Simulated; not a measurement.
**Single-point calculation, with input and output: Nb₃Rh₃O (part 1 of 2)**

- system: Nb₃Rh₃O (slab, 7 atoms in the cell)
- method: DFT PBEsol, scalar-relativistic, plane waves, PAW, spin-polarised

The structure derives from an entry of the Crystallography Open Database. Figures and captions count atoms from 1; the log counts them from 0 in places.

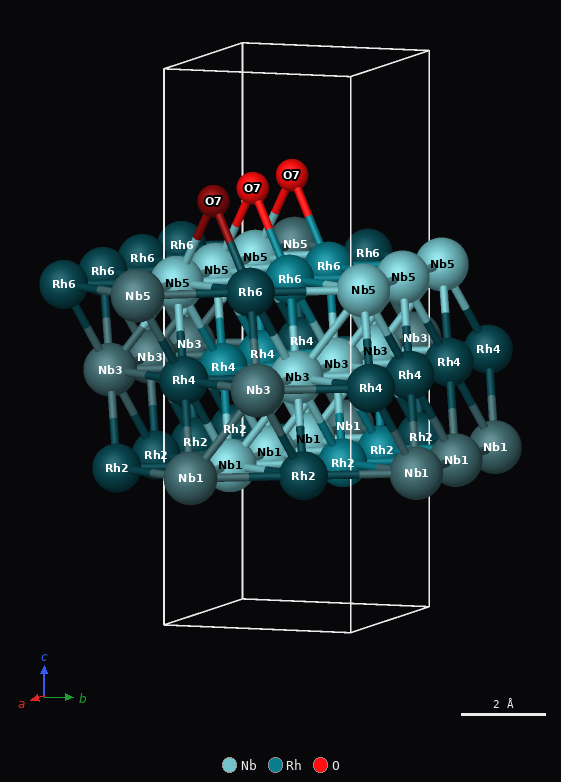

The structure as given in the input (ball-and-stick view of the 2 × 1 repeat of the cell, with the vacuum cut short, seen slightly off an axis; neighbours outside the cell are drawn fainter; atoms are numbered from 1 in the order of the input).

Input file:
```yaml
crystal:
  lattice:
    - [2.8274428616, 0.0, 0.0]
    - [0.0, 4.7639397432, 0.0]
    - [0.0, 0.0, 21.3944666106]
  atoms:
    - { symbol: Nb, position: [0.0, 0.3522533688, 0.1869642311] }
    - { symbol: Rh, position: [0.5, 0.8522533688, 0.1869642311] }
    - { symbol: Nb, position: [0.0, 0.7115940125, 0.2896800793] }
    - { symbol: Rh, position: [0.5, 0.2121579287, 0.2892195997] }
    - { symbol: Nb, position: [0.0, 0.0683543695, 0.3914215523] }
    - { symbol: Rh, position: [0.5, 0.5680459057, 0.3923662489] }
    - { symbol: O, position: [1.25, 1.3180459057, 0.4895876491], spin: 2.0 }
basis:
  ecutwfc: 420
kpoints:
  mp_grid: { grid: [9, 6, 1] }
hamiltonian:
  xc: pbesol
scf:
  occupations: { method: gaussian, width: 0.1 }
output:
  forces: true
  eigenvalues: true
  populations: true
magnetization:
  spin_polarized: true
efield:
  axis: 3
  dipole_correction: true
  ramp_width: 0.04
```

Hardware: 1 thread of Intel Xeon @ 2.50GHz (Skylake/Cascade Lake), 189 GiB of memory available, shared host.

Launch command:
```bash
dft run input.yaml --threads 1 --pin off --max-ram 3072MiB --backend cpu --events-out ev --progress --plain --runs-dir out
```

Log:
```
Engine: dft, x86_64-unknown-linux-gnu
Pseudopotentials: kind: paw
Pseudopotential: Nb, paw, valence charge 13, recommended cutoff 420 eV (normal), Nb.paw
Pseudopotential: Rh, paw, valence charge 17, recommended cutoff 420 eV (normal), Rh.paw
Pseudopotential: O, paw, valence charge 6, recommended cutoff 420 eV (normal), O.paw
Functional definition: PBEsol
  exchange = pbesol_x
  correlation = pbesol_c
Crystal: 7 atoms, lattice volume = 288.178 Å³
Basis set: ecut = 420 eV, 5657 PW (Γ), exchange–correlation on 40×64×288 points (8 copies of the dense FFT grid, shifted against one another)
Bands: 59, of which v1, the nominal top of the filled ones, is band 48 counted from 1 (47 counted from 0)
Symmetry: 1 space group operations
k-points: 28 of 54 (time reversal used)
Non-local potential: Nb, projectors of the file, l = 0: 3, l = 1: 2, l = 2: 2, l = 3: 1
Non-local potential: Rh, projectors of the file, l = 0: 3, l = 1: 2, l = 2: 2, l = 3: 1
Non-local potential: O, projectors of the file, l = 0: 2, l = 1: 2, l = 2: 1
PAW form: soft (Blöchl's): semilocal exchange-correlation on the pseudo side does not see the compensation charge
PAW frozen core: Nb, regenerated for the run's functional, and the local potential with it (the file was generated under x = pbe(κ = 0.804, μ = 0.2195149727645171), c = pbe(β = 0.06672455060314922))
PAW frozen core: Rh, regenerated for the run's functional, and the local potential with it (the file was generated under x = pbe(κ = 0.804, μ = 0.2195149727645171), c = pbe(β = 0.06672455060314922))
PAW frozen core: O, regenerated for the run's functional, and the local potential with it (the file was generated under x = pbe(κ = 0.804, μ = 0.2195149727645171), c = pbe(β = 0.06672455060314922))
PAW one-centre angular grid: Nb, 590 points (default); XC on 64 Gauss nodes
PAW one-centre angular grid: Rh, 590 points (default); XC on 64 Gauss nodes
PAW one-centre angular grid: O, 110 points (default); XC on 64 Gauss nodes
Initial density: superposition of atomic densities (neutral atoms: chi_scale 0, normalization atom)
Starting moments: Σ|m| = 2 μB on 1 of 7 sites
Initial wavefunctions: pseudopotential atomic-orbital guess
Functional: x = pbesol(κ = 0.804, μ = 0.12345679012345678), c = pbesol(β = 0.046)
SCF iter   1: F=—  HF=-33063.466683 eV  |F-HF|=—  |Δ(HF+E_count)|=         —  Δρ=4.22e-2 (↑3.24e-2 ↓4.22e-2)  dr2=2.44e1  dr2_m=1.22e0  M=0.589 μB ∫|m|=0.865 μB  β_m=0.42  ethr=3.10e-3  p=-0.000 e·Å  D=-9.63e-7 V/Å  ΔV_dip=0.00 eV  dr2_dipole=2.97e0  V_vac-E_F(+/−)=6.55/6.55 eV  ⟨swp⟩=9.4  Hψ=15762  notcnv=0
Mixer restart at iter 1: flushing history
efield: sawtooth ramp at fractional position 0.8183 (placed from the atoms, in the widest stretch of the axis that holds none; the zero of the levels goes with the place), width 0.0400; the density the first Hamiltonian is built on has a dipole p = -0.000 e·Å; the dipole correction subtracts the counter field D = -9.63e-7 V/Å, which shifts the + side's vacuum level by +0.00 eV against the − side's; the planar-averaged density in the ramp window peaks in size at 1.9e-6 e/Å³
preconditioner: auto → LDOS  [metal: Δε(μ)=0.011 eV  Ē_g=5.540 eV  σ=0.100 eV  W_gap=0.06  n_scr=46 (ndim 8)  ℏωp=15.2 eV  f_vac=0.570  D(μ)=6.80/eV (n_scr^D=36)]
spin=Collinear: LDOS preconditioning applied to the charge; magnetization (m = ρ↑ − ρ↓) channel mixes plain (no charge-response kernel on spin).
SCF iter   2: F=—  HF=-33060.518067 eV  |F-HF|=—  |Δ(HF+E_count)|=    2.95e0  Δρ=2.54e-2 (↑1.98e-2 ↓2.54e-2)  dr2=8.35e0  dr2_m=5.15e-1  M=0.546 μB ∫|m|=0.800 μB  β_m=0.47  ethr=3.10e-3  p=-0.058 e·Å  D=-3.63e-2 V/Å  ΔV_dip=0.78 eV  dr2_dipole=1.62e0  V_vac-E_F(+/−)=6.74/5.96 eV  ⟨swp⟩=3.5  Hψ=7099  notcnv=0  defer=179
density mixer auto → msr1: a metal under ldos (density of states about μ 1.86 of a free-electron gas's, 46 screened modes)
SCF iter   3: F=—  HF=-33059.200108 eV  |F-HF|=—  |Δ(HF+E_count)|=    1.32e0  Δρ=6.40e-3 (↑6.40e-3 ↓6.17e-3)  dr2=5.48e-1  dr2_m=1.64e-2  M=0.615 μB ∫|m|=0.824 μB  β_m=0.54  ethr=3.10e-3  p=-0.163 e·Å  D=-1.02e-1 V/Å  ΔV_dip=2.19 eV  dr2_dipole=1.65e-1  V_vac-E_F(+/−)=7.37/5.19 eV  ⟨swp⟩=3.6  Hψ=6703  notcnv=0  defer=179
SCF iter   4: F=—  HF=-33059.122298 eV  |F-HF|=—  |Δ(HF+E_count)|=   7.78e-2  Δρ=3.25e-3 (↑2.70e-3 ↓3.25e-3)  dr2=5.61e-2  dr2_m=1.20e-2  M=0.722 μB ∫|m|=0.945 μB  β_m=0.65  ethr=5.70e-4  p=-0.218 e·Å  D=-1.37e-1 V/Å  ΔV_dip=2.93 eV  dr2_dipole=1.52e-3  V_vac-E_F(+/−)=7.84/4.91 eV  ⟨swp⟩=2.4  Hψ=4850  notcnv=0  defer=170
SCF iter   5: F=—  HF=-33059.144574 eV  |F-HF|=—  |Δ(HF+E_count)|=   2.23e-2  Δρ=1.94e-3 (↑1.90e-3 ↓1.94e-3)  dr2=8.96e-3  dr2_m=7.72e-3  M=0.784 μB ∫|m|=1.040 μB  β_m=0.82  ethr=5.84e-5  p=-0.235 e·Å  D=-1.47e-1 V/Å  ΔV_dip=3.15 eV  dr2_dipole=1.09e-4  V_vac-E_F(+/−)=7.99/4.83 eV  ⟨swp⟩=2.0  Hψ=4703  notcnv=0  defer=170
SCF iter   6: F=—  HF=-33059.148569 eV  |F-HF|=—  |Δ(HF+E_count)|=   4.00e-3  Δρ=9.99e-4 (↑5.94e-4 ↓9.99e-4)  dr2=4.60e-3  dr2_m=1.14e-3  M=0.809 μB ∫|m|=1.101 μB  β_m=0.88  ethr=9.33e-6  p=-0.240 e·Å  D=-1.50e-1 V/Å  ΔV_dip=3.22 eV  dr2_dipole=2.83e-4  V_vac-E_F(+/−)=7.99/4.77 eV  ⟨swp⟩=3.4  Hψ=7128  notcnv=0  defer=170
SCF iter   7: F=—  HF=-33059.148326 eV  |F-HF|=—  |Δ(HF+E_count)|=   2.43e-4  Δρ=2.26e-4 (↑2.26e-4 ↓2.24e-4)  dr2=1.17e-3  dr2_m=2.51e-5  M=0.816 μB ∫|m|=1.128 μB  β_m=0.78  ethr=4.79e-6  p=-0.241 e·Å  D=-1.51e-1 V/Å  ΔV_dip=3.24 eV  dr2_dipole=7.07e-5  V_vac-E_F(+/−)=7.98/4.74 eV  ⟨swp⟩=2.1  Hψ=5106  notcnv=0  defer=170
SCF iter   8: F=—  HF=-33059.148212 eV  |F-HF|=—  |Δ(HF+E_count)|=   1.14e-4  Δρ=9.47e-5 (↑8.94e-5 ↓9.47e-5)  dr2=1.47e-4  dr2_m=6.56e-6  M=0.814 μB ∫|m|=1.128 μB  β_m=0.69  ethr=1.22e-6  p=-0.241 e·Å  D=-1.51e-1 V/Å  ΔV_dip=3.23 eV  dr2_dipole=3.11e-6  V_vac-E_F(+/−)=7.97/4.73 eV  ⟨swp⟩=2.9  Hψ=6468  notcnv=0  defer=170
SCF iter   9: F=—  HF=-33059.148206 eV  |F-HF|=—  |Δ(HF+E_count)|=   5.87e-6  Δρ=3.87e-5 (↑2.76e-5 ↓3.87e-5)  dr2=1.79e-5  dr2_m=1.40e-6  M=0.814 μB ∫|m|=1.130 μB  β_m=0.71  ethr=1.53e-7  p=-0.241 e·Å  D=-1.51e-1 V/Å  ΔV_dip=3.24 eV  dr2_dipole=4.16e-6  V_vac-E_F(+/−)=7.97/4.73 eV  ⟨swp⟩=2.3  Hψ=5029  notcnv=0  defer=170
SCF iter  10: F=—  HF=-33059.148213 eV  |F-HF|=—  |Δ(HF+E_count)|=   7.21e-6  Δρ=1.67e-5 (↑1.52e-5 ↓1.67e-5)  dr2=3.58e-6  dr2_m=3.44e-7  M=0.814 μB ∫|m|=1.131 μB  β_m=0.68  ethr=1.87e-8  p=-0.241 e·Å  D=-1.51e-1 V/Å  ΔV_dip=3.23 eV  dr2_dipole=1.30e-7  V_vac-E_F(+/−)=7.96/4.73 eV  ⟨swp⟩=2.3  Hψ=5117  notcnv=0  defer=170
SCF iter  11: F=—  HF=-33059.148214 eV  |F-HF|=—  |Δ(HF+E_count)|=   1.13e-6  Δρ=6.38e-6 (↑5.66e-6 ↓6.38e-6)  dr2=2.97e-7  dr2_m=5.41e-8  M=0.814 μB ∫|m|=1.132 μB  β_m=0.67  ethr=3.73e-9  p=-0.241 e·Å  D=-1.51e-1 V/Å  ΔV_dip=3.24 eV  dr2_dipole=5.82e-9  V_vac-E_F(+/−)=7.96/4.73 eV  ⟨swp⟩=2.6  Hψ=5505  notcnv=0  defer=170
SCF iter  12: F=—  HF=-33059.148214 eV  |F-HF|=—  |Δ(HF+E_count)|=   3.21e-8  Δρ=3.01e-6 (↑2.70e-6 ↓3.01e-6)  dr2=5.70e-8  dr2_m=1.49e-8  M=0.814 μB ∫|m|=1.132 μB  β_m=0.73  ethr=3.09e-10  p=-0.241 e·Å  D=-1.51e-1 V/Å  ΔV_dip=3.24 eV  dr2_dipole=1.14e-8  V_vac-E_F(+/−)=7.96/4.73 eV  ⟨swp⟩=2.6  Hψ=5884  notcnv=0  defer=170
SCF iter  13: F=—  HF=-33059.148214 eV  |F-HF|=—  |Δ(HF+E_count)|=   1.46e-7  Δρ=1.37e-6 (↑1.37e-6 ↓1.26e-6)  dr2=1.39e-8  dr2_m=2.94e-9  M=0.814 μB ∫|m|=1.132 μB  β_m=0.71  ethr=5.94e-11  p=-0.241 e·Å  D=-1.51e-1 V/Å  ΔV_dip=3.24 eV  dr2_dipole=3.80e-9  V_vac-E_F(+/−)=7.96/4.73 eV  ⟨swp⟩=12.2  Hψ=16732  notcnv=0
SCF iter  14: F=-33059.148214 eV  HF=-33059.148214 eV  |F-HF|=7.16e-9  |Δ(HF+E_count)|=   2.75e-8  Δρ=6.59e-7 (↑6.59e-7 ↓6.45e-7)  dr2=3.47e-9  dr2_m=6.55e-10  M=0.814 μB ∫|m|=1.132 μB  ethr=1.45e-11  p=-0.241 e·Å  D=-1.51e-1 V/Å  ΔV_dip=3.24 eV  dr2_dipole=6.67e-10  V_vac-E_F(+/−)=7.96/4.73 eV  ⟨swp⟩=3.4  Hψ=7707  notcnv=0
SCF 1 converged in 14 iterations: F = -33059.148214 eV  dr2 = 3.47e-9
  greatest PAW one-centre occupation: 1.000 electrons in one spin orbital (limit 2), on the Rh atom at site 3 (counted from 0), in its partial waves of l = 0
```

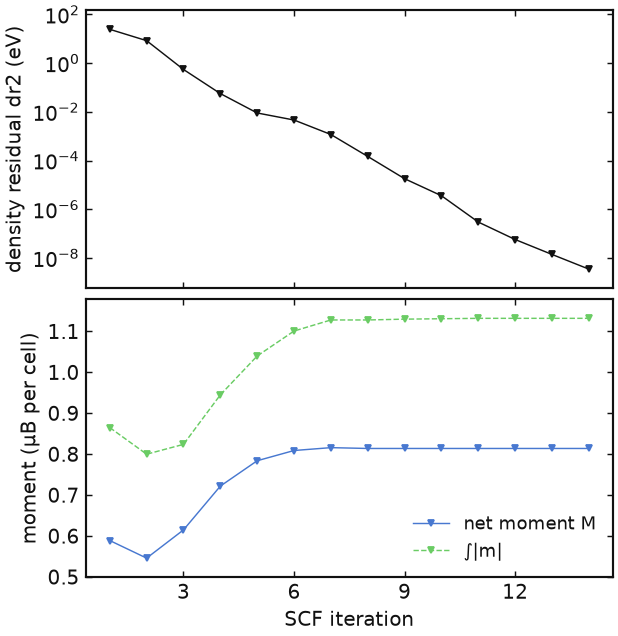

Convergence of the self-consistent field: density residual dr2 and magnetic moment against the SCF iteration. The residual falls at every step. The net moment goes from 0.6 to 0.8 μB per cell.

```
SCF converged after 14 iterations
Magnetization: 0.8139 μB (48.4070 up, 47.5930 down)
Absolute magnetization: 1.1328 μB (∫|ρ↑−ρ↓|, with the PAW one-centre terms)
Spin contamination: 0.1678 ħ² per cell (⟨S²⟩ above its minimum at these occupations)
Per-site moments (μB) at R_I (Å): [(0.006191965211179313, 1.1091623042569008), (0.011201310316869465, 1.1127459470477665), (0.016394662233043013, 1.1127459470477665), (0.004023512765028958, 1.1091623042569008), (-0.055580885306014995, 1.0374589413945134), (0.08574925808851754, 1.0307959182042377), (0.7775541232864408, 1.0307959182042377)]
Free energy (F): -33059.148214 eV
Harris-Foulkes:  -33059.148214 eV  (|F-HF|=7.16e-9)
Internal energy: -33059.112124 eV  (E = F + TS)
E sigma→0 (E₀):  -33059.130169 eV
Entropy (-TS):   -0.036091 eV (-5.156 meV/atom)
Fermi energy:    2.570717 eV
Dipole field:    D = -0.151289 V/Å  (p = -0.240939 e·Å, saw-weighted, corrected)
Work function:   Φ+ = 7.9618 eV   Φ− = 4.7251 eV
Levels:          The Fermi level and band energies are counted from a zero that moves with the ramp; work functions are not
```

Timing: the PBEsol single point behind this (7 atoms in its input) took 4 min (wall time) on one thread of Intel Xeon at 2.5 GHz (Skylake/Cascade Lake). The machine was shared, so the time is rough. The program was a development build.
